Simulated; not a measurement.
**The cluster TiCl3 (doublet): trial inputs and their diagnosis**

Aim: try 2 inputs for the cluster TiCl3 (doublet) as typed, read how each ends, and find what has to change.

Method: the settings change from run to run; program: unnamed code, Gaussian basis.

### 1 The geometry

An earlier PBE-D4/def2-SVP relaxation fixed the geometry.

4 atoms, charge 0, spin multiplicity 2.

Atoms are counted from 1 here; the program's logs count them from 0.

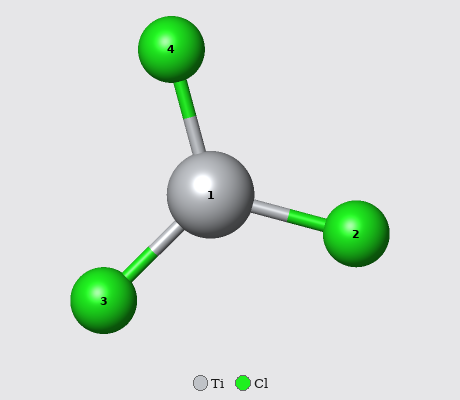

The geometry (titanium light grey, chlorine green); atoms are numbered from 1 in the order of the file.

### 2 Attempt 1

in.yaml

```yaml
crystal:
  periodic: [false, false, false]
  atoms:
    - {symbol: Ti, position_ang: [0.036653, 0.035930, -0.042851]}
    - {symbol: Cl, position_ang: [-1.897522, -1.061509, -0.176697]}
    - {symbol: Cl, position_ang: [1.611206, -0.297708, -1.515066]}
    - {symbol: Cl, position_ang: [0.329266, 1.338356, 1.653255]}
basis:
  gaussian: {orbitals: cc-pVTZ-rifit}
magnetization: {spin_polarized: true, initial_magnetization: 1}
hamiltonian: {xc: {name: PBE}, dispersion: d3bjatm}
scf: {lower_state_search: light}
output: {forces: true}
```

Launch:

```sh
> dft run in.yaml --threads 4 --pin off --events-out ev --progress --plain --max-ram 3916MiB
```

Output:

```text
Functional definition: PBE
  name "PBE"
  cite "Perdew, Burke & Ernzerhof, Phys. Rev. Lett. 77, 3865 (1996) doi:10.1103/PhysRevLett.77.3865"
  parent pbe
  parameter kappa = 0.804
  parameter beta = 0.06672455060314922
  exchange = pbe_x(kappa = kappa, mu = beta*pi^2/3)
  correlation = pbe_c(beta = beta)
2278 factors; their error is unknown
the host lacks memory for fits, so the integrals are decomposed
Error: with its mean field the run needs 5.60 GiB of memory, and 3.82 GiB are given
refused for memory
```

It took 4.7 s on 4 threads of Arm Neoverse V2, shared host; peak memory 1.5 GiB.

Diagnosis: Refused before any calculation. The set cc-pVTZ-rifit is made for fitting, not for orbitals. Its coordinates are also moved off the relaxed structure (shortest distance 2.16 Å, against 2.19 Å), and have to be restored too. The message speaks of memory, but more memory would only let a meaningless calculation run. Cure: name an orbital basis such as cc-pVTZ, and keep the fitting set for the fitting key.

### 3 Attempt 2

in.yaml

```yaml
crystal:
  periodic: [false, false, false]
  atoms:
    - {symbol: Ti, position_ang: [-0.001570, 0.000578, -0.001812]}
    - {symbol: Cl, position_ang: [-2.004583, -1.106009, -0.223612]}
    - {symbol: Cl, position_ang: [1.670438, -0.316509, -1.547119]}
    - {symbol: Cl, position_ang: [0.335726, 1.421941, 1.772532]}
basis:
  gaussian: {orbitals: def2-TZVP}
total_charge: -2
magnetization: {spin_polarized: true, initial_magnetization: 1}
hamiltonian: {xc: {name: PBE0}, dispersion: d3bj}
```

Launched as before.

Output, cut to the lines that bear on the results:

```text
Functional definition: PBE0
  name "PBE0"
  cite "Adamo & Barone, J. Chem. Phys. 110, 6158 (1999) doi:10.1063/1.478522"
  cite "Perdew, Burke & Ernzerhof, Phys. Rev. Lett. 77, 3865 (1996) doi:10.1103/PhysRevLett.77.3865"
  parent pbe
[...]
1270 factors; their error is unknown
[...]
mean field -60669.53829420 eV, -2229.5644090218 hartree, gradient 8.3e-6 eV, S^2 1.160559; 8 other end points of the search recorded, 0 dependent functions left out
reference -60669.53833246 eV, -2229.5644104279 hartree; 38, 37 occupied and 118, 119 virtual orbitals, 1270 factors
Total energy: -60669.66444159 eV, -2229.5690448530 hartree
```

It took 57 s on 4 threads of Arm Neoverse V2, shared host; peak memory 0.93 GiB.

**Diagnosis.** It ended without an error, which proves nothing about the input. The charge is far from anything that the molecule holds. Its coordinates are also moved off the relaxed structure (shortest distance 2.30 Å, against 2.19 Å), and have to be restored too. It asks for charge -2; the species has 0. Its energy belongs to another ion. Fix: type the charge that the molecule really has.

### 4 How the tries ended

```
attempt              level      ended                                                        cause   time
      1  PBE/cc-pVTZ-rifit    refused  the set cc-pVTZ-rifit is made for fitting, not for orbitals  4.7 s
      2     PBE0/def2-TZVP  converged      the charge is far from anything that the molecule holds   57 s
```

**Reading.** 1 refused, 1 converged. The dangerous case is the input that converges on a wrong geometry, charge, spin, basis or grid: often only a look at the input shows it.

A small anion of this charge may not be bound in the gas phase; the finite basis can hold electrons that would leave.
